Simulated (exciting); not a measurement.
Two BSE runs for the Cl K edge of SrCl2, space group Fm-3m. Run A: exciting, all-electron LAPW+lo, PBE, exchange and screened direct term (singlet BSE), 4×4×4 shifted k points, 35 conduction bands, |G+q| up to 3 bohr⁻¹, full RPA screening with nempty = 63, Lorentzian half width 0.45 eV. Run B differs in one setting: k mesh, kernel cutoff, basis, band set, screening or width.

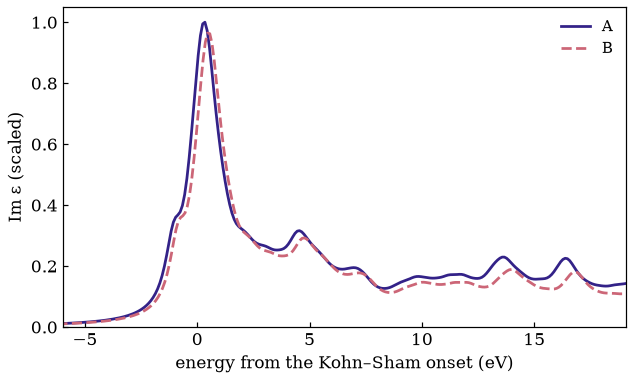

Energy from the Kohn–Sham onset, core level to the lowest empty state found on the meshes used; one zero for both, scaled to A's maximum.

**Question.** Which is the likeliest?

The added local orbitals (Ha) from 0.9 to none. Against run A the r.m.s. difference is 15 %. Moving the earlier curve by +0.2 eV leaves 8 %. The first bright state moves from -1.06 to -0.86 eV. The lowest bare transition of this run lies at 0.48 eV, against 0.26. The linearised basis grows poor far above its energy parameter. Other settings could leave a like mark; this is the change that was made.

Measured cost of this study's runs, whether or not they are used above (exciting, PBE, LAPW, SrCl2, 3 atoms), all on 4 MPI ranks of Intel Xeon at 2.70GHz, shared host:

| run | k-mesh | empty bands | runs | wall time |
| --- | --- | --- | --- | --- |
| SCF | 3×3×3 | – | 2 | 28 to 33 s each |
| core-level BSE | 4×4×4 | 35 | 2 | 28 to 31 min each |

Each time is that of one step. Some steps read the files of earlier runs, which need not all be listed here.

[Hosts, paths, dates, database ids (printed as entryN), source tags and the programs' standing remarks are cut or masked in the printed files.]
